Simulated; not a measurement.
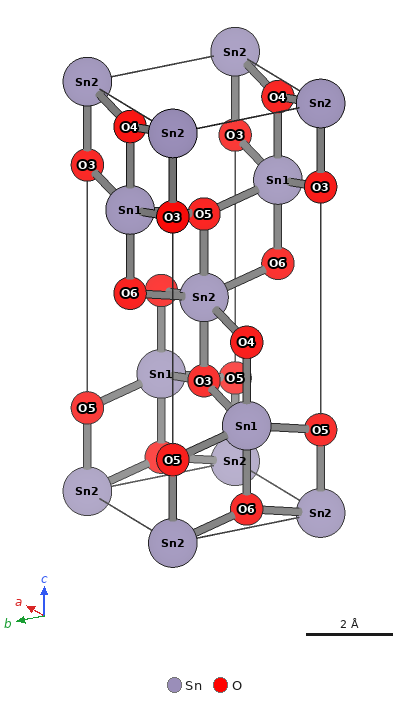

Fig. 1: The structure as given in the input (ball-and-stick view of the cell 2 times as large as that of the calculation, set on its symmetry axes, seen at an oblique angle; atoms are numbered from 1 in the order of the input).

Single-point calculation of SnO2

- system: SnO2 (6 atoms in the cell)
- method: DFT LDA, scalar-relativistic, plane waves, PAW, PAW set soft_1, no spin polarisation

The structure derives from a Materials Project entry. Figures and captions count atoms from 1; the log counts them from 0 in places.

Input:
```yaml
crystal:
  lattice:
    - [-2.0000686112, 2.0000686112, 5.1236788559]
    - [2.0000686112, -2.0000686112, 5.1236788559]
    - [2.0000686112, 2.0000686112, -5.1236788559]
  atoms:
    - { symbol: Sn, position: [0.75, 0.25, 0.5] }
    - { symbol: Sn, position: [0.0, 0.0, 0.0] }
    - { symbol: O, position: [0.79652259, 0.79652259, 0.0] }
    - { symbol: O, position: [0.95347741, 0.45347741, 0.5] }
    - { symbol: O, position: [0.20347741, 0.20347741, 0.0] }
    - { symbol: O, position: [0.54652259, 0.04652259, 0.5] }
basis:
  ecutwfc: 420
kpoints:
  mp_grid: { grid: [6, 6, 6] }
hamiltonian:
  xc: lda
  pseudopotentials: { kind: paw, paw: { folder: soft_1 } }
scf:
  occupations: { method: gaussian, width: 0.1 }
output:
  forces: true
  stress: true
  eigenvalues: true
```

Machine: 4 threads of Arm Neoverse V1, 24 GiB of memory available, shared host.

Run as:
```bash
dft run input.yaml --threads 4 --pin off --max-ram 8192MiB --backend cpu --events-out ev --progress --plain --runs-dir out
```

The program's output:
```
Warning: [file] the record states the generating functional pbe (its physics header spells it `PBE`), which answers neither for hamiltonian.xc's functional nor for the lda family's — results may be inconsistent (PPs are generated against a specific XC)
Warning: [file] the record states the generating functional pbe (its physics header spells it `PBE`), which answers neither for hamiltonian.xc's functional nor for the lda family's — results may be inconsistent (PPs are generated against a specific XC)
basis.fft_grid_basis auto: the FFT boxes are laid along the combinations [[1, 0, 1], [0, 1, 1], [0, 0, 1]] of the cell's own vectors, 4.000, 4.000 and 5.853 Å long. The dense box has 27×27×40 points. Along the cell's own vectors, as sized, it would have 40×40×40, 2.19 times as many. Of the 16 symmetry operations that the crystal satisfies within crystal.symmetry.tolerance (time reversal apart; of a slab, those that keep its plane) the dense box along the cell's own vectors carries 16, and the one as laid loses 14 of those. basis.fft_grid_basis: typed keeps the cell's own vectors: state it where this run's energies or levels are differenced outside the engine with another run's, or held beside a run that keeps those vectors.
Engine: dft, aarch64-unknown-linux-gnu
Pseudopotentials: kind: paw
Pseudopotential: Sn, paw, valence charge 14, recommended cutoff 420 eV (normal), [file]
Pseudopotential: O, paw, valence charge 6, recommended cutoff 420 eV (normal), [file]
Functional definition: SPW92
  exchange = slater_x
  correlation = pw_c
Crystal: 6 atoms, lattice volume = 81.984 Å³
Basis set: ecut = 420 eV, 1605 PW (Γ), FFT grids on a1+a3, a2+a3, a3
Bands: 32, of which v1, the nominal top of the filled ones, is band 26 counted from 1 (25 counted from 0)
Symmetry: 16 space group operations
Space group: I41/amd (ITA 141), of the structure as read, at distance tolerance 4.3e-5 Å
k-points: 30 of 216
Non-local potential: Sn, projectors of the file, l = 0: 2, l = 1: 2, l = 2: 2, l = 3: 1
Non-local potential: O, projectors of the file, l = 0: 2, l = 1: 2, l = 2: 1
PAW form: soft (Blöchl's): semilocal exchange-correlation on the pseudo side does not see the compensation charge
PAW frozen core: Sn, regenerated for the run's functional, and the local potential with it (the file was generated under x = pbe(κ = 0.804, μ = 0.2195149727645171), c = pbe(β = 0.06672455060314922))
PAW frozen core: O, regenerated for the run's functional, and the local potential with it (the file was generated under x = pbe(κ = 0.804, μ = 0.2195149727645171), c = pbe(β = 0.06672455060314922))
PAW one-centre angular grid: Sn, 590 points (default); XC on 64 Gauss nodes
PAW one-centre angular grid: O, 110 points (default); XC on 64 Gauss nodes
Initial density: superposition of atomic densities (chi_scale 0.1, normalization cell, long waves kept (reshape's long-wave potential 0.01 eV rms))
Initial wavefunctions: pseudopotential atomic-orbital guess
Functional: x = slater, c = lda
SCF iter   1: F=—  HF=-13980.728354 eV  |F-HF|=—  |Δ(HF+E_count)|=         —  Δρ=6.36e-2  dr2=2.66e0  ethr=3.10e-3  ⟨swp⟩=5.9  Hψ=4354  notcnv=0  defer=1
preconditioner: auto → Resta (q_TF=auto, 2.529 Å⁻¹)  ε∞=3.3  [insulator: Δε(μ)=1.906 eV  Ē_g=19.535 eV  σ=0.100 eV  W_gap=1.00  n_scr=24 (ndim 8)  ℏωp=29.6 eV  f_vac=0.054  D(μ)=0.00/eV (n_scr^D=0)  ε∞_Penn≈3.3]
SCF iter   2: F=—  HF=-13980.111968 eV  |F-HF|=—  |Δ(HF+E_count)|=   6.16e-1  Δρ=3.16e-2  dr2=4.62e-1  ethr=3.10e-3  ⟨swp⟩=3.0  Hψ=2105  notcnv=0  defer=57
SCF iter   3: F=—  HF=-13979.997395 eV  |F-HF|=—  |Δ(HF+E_count)|=   1.15e-1  Δρ=1.00e-2  dr2=9.10e-2  ethr=8.89e-4  ⟨swp⟩=3.0  Hψ=1785  notcnv=0  defer=27
automatic band count: iteration 3 solves 31 bands in place of 32: the levels show a gap, and the empty bands left out lie too high to hold charge; the band table lists the bands solved (type scf.n_extra_bands for more)
SCF iter   4: F=—  HF=-13979.974943 eV  |F-HF|=—  |Δ(HF+E_count)|=   2.25e-2  Δρ=2.06e-3  dr2=3.47e-3  ethr=1.75e-4  ⟨swp⟩=2.0  Hψ=1265  notcnv=0  defer=27
SCF iter   5: F=—  HF=-13979.975575 eV  |F-HF|=—  |Δ(HF+E_count)|=   6.32e-4  Δρ=6.79e-4  dr2=3.92e-4  ethr=6.67e-6  ⟨swp⟩=2.0  Hψ=1108  notcnv=0  defer=27
SCF iter   6: F=—  HF=-13979.975718 eV  |F-HF|=—  |Δ(HF+E_count)|=   1.44e-4  Δρ=1.26e-4  dr2=9.16e-6  ethr=7.54e-7  ⟨swp⟩=2.9  Hψ=1444  notcnv=0  defer=27
SCF iter   7: F=—  HF=-13979.975724 eV  |F-HF|=—  |Δ(HF+E_count)|=   5.68e-6  Δρ=1.67e-5  dr2=2.08e-7  ethr=1.76e-8  ⟨swp⟩=2.0  Hψ=1297  notcnv=0  defer=27
SCF iter   8: F=-13979.975724 eV  HF=-13979.975724 eV  |F-HF|=8.55e-10  |Δ(HF+E_count)|=   8.05e-8  Δρ=2.49e-6  dr2=5.55e-9  ethr=1.92e-10  ⟨swp⟩=10.7  Hψ=4549  notcnv=0
SCF 1 converged in 8 iterations: F = -13979.975724 eV  dr2 = 5.55e-9
  greatest PAW one-centre occupation: 0.997 electrons in one spin orbital (limit 2), on the Sn atom at site 1 (counted from 0), in its partial waves of l = 2
SCF converged after 8 iterations
Free energy (F): -13979.975724 eV
Harris-Foulkes:  -13979.975724 eV  (|F-HF|=8.55e-10)
Internal energy: -13979.975724 eV  (E = F + TS)
E sigma→0 (E₀):  -13979.975724 eV
Fermi energy:    7.409999 eV
--- Per-component energies (eV) ---
  E_band       = -235.715286
  E_kinetic    = 1013.649586
  E_local      = -3874.749247  (includes V_loc(G=0)·N_el)
  E_nonlocal   = 517.800140
  E_hartree    = 1734.934297
  E_xc         = -528.656365
  E_vxc        = -521.402402  (∫ρ·V_xc dr)
  E_paw        = -9066.965364  (= ΣΔE_a)
  E_vpaw       = -840.885065  (= ΣTr[D̂ρ^β])
  E_aug_tail   = 0.003930  (compensation charges beyond the density's cutoff)
  E_ewald      = -3777.230168
  E_core_change = 1.237468  (= ΣΔE_core)
  E_smearing   = -0.000000  (= −TS)
  E_closure    = 0.000000  (closes the sum)
  Σ components = -13979.975724   (vs F -13979.975724, Δ=0.00e0)
--- Forces (eV/Å), atoms counted from 1 ---
  atom   1  Sn    -0.00000000     0.00000000     0.00000000
  atom   2  Sn    -0.00000000    -0.00000000     0.00000000
  atom   3  O      0.00000000    -0.00000000     0.20092936
  atom   4  O      0.00000000    -0.00000000    -0.20092936
  atom   5  O      0.00000000     0.00000000    -0.20092936
  atom   6  O      0.00000000     0.00000000     0.20092936
  max |Σ_I F_I| component: 2.17e-18 eV/Å
--- Stress (GPa, compression-positive) ---
       -3.734666      -0.000000      -0.000000
       -0.000000      -3.734666       0.000000
       -0.000000       0.000000      -5.011016
  P = ⅓ Tr σ = -4.1601 GPa (-41.601 kbar)
--- Band table (eV; the first three rows and the last of 30) ---
  k-point 0: bands = ["-13.6331", "-13.6136", "-13.4837", "-12.9399", "-12.8455", "-12.8455", "-12.6967", "-12.6849", "-12.6849", "-12.6530", "-11.5436", "-8.8069", "-8.1161", "-7.8250", "1.6072", "1.8483", "1.8483", "2.5140", "3.1638", "3.1638", "4.9516", "5.5919", "5.9846", "5.9846", "6.2742", "6.2742", "8.1577", "12.0312", "15.6762", "16.2167", "16.2714"]
  k-point 1: bands = ["-13.5824", "-13.4971", "-13.3721", "-13.0053", "-12.8520", "-12.8259", "-12.7058", "-12.7013", "-12.6988", "-12.6582", "-11.2110", "-9.0306", "-8.2579", "-8.1890", "-0.0943", "2.0238", "2.0269", "2.5418", "3.6587", "4.4255", "5.0445", "5.2843", "5.5652", "5.8797", "6.0521", "6.4118", "9.6698", "12.2470", "16.1082", "16.1140", "16.4247"]
  k-point 2: bands = ["-13.4618", "-13.2162", "-13.1581", "-13.0969", "-12.8768", "-12.7793", "-12.7362", "-12.7197", "-12.7035", "-12.6676", "-10.3820", "-9.4886", "-9.1079", "-8.5455", "-1.1493", "0.2669", "2.2533", "3.8329", "4.3721", "4.7405", "4.9511", "5.1925", "5.9372", "5.9445", "6.1591", "6.6234", "11.9694", "13.0744", "14.7533", "15.0564", "15.9189"]
  k-point 29: bands = ["-13.7904", "-13.7904", "-13.0094", "-13.0094", "-12.8875", "-12.8875", "-12.6749", "-12.6749", "-12.6391", "-12.6391", "-10.6634", "-10.6634", "-7.5296", "-7.5296", "1.4585", "1.4585", "3.0293", "3.0293", "3.8256", "3.8256", "3.8509", "3.8509", "5.6404", "5.6404", "6.3761", "6.3761", "10.7625", "10.7625", "14.0583", "14.0583", "18.4307"]
```

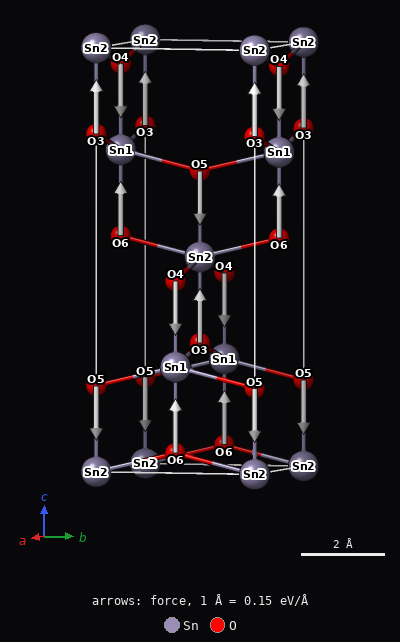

Fig. 2: Forces on the atoms as white arrows (ball-and-stick view of the cell 2 times as large as that of the calculation, set on its symmetry axes, seen at an oblique angle; atoms are numbered from 1 in the order of the input). The largest act on all 4 O atoms (0.20 eV/Å). The geometry is not a stationary point of this energy.

Key numbers:

| quantity | value |
| --- | --- |
| outcome | converged |
| space group (tolerance 0.01 Å) | I4₁/amd (141) |
| electrons treated | 52 |
| free energy | −13979.9757 eV |
| Fermi energy | 7.410 eV |
| gap on the k-point mesh | 1.51 eV |
| pressure | −4.16 GPa |
| largest force (length of the vector) | 0.201 eV/Å |
| wall time | 2.2 s (CPU time 6.3 s) |
| peak memory | 0.38 GiB |

Remarks:

The program warns: the PAW datasets were made with another functional.
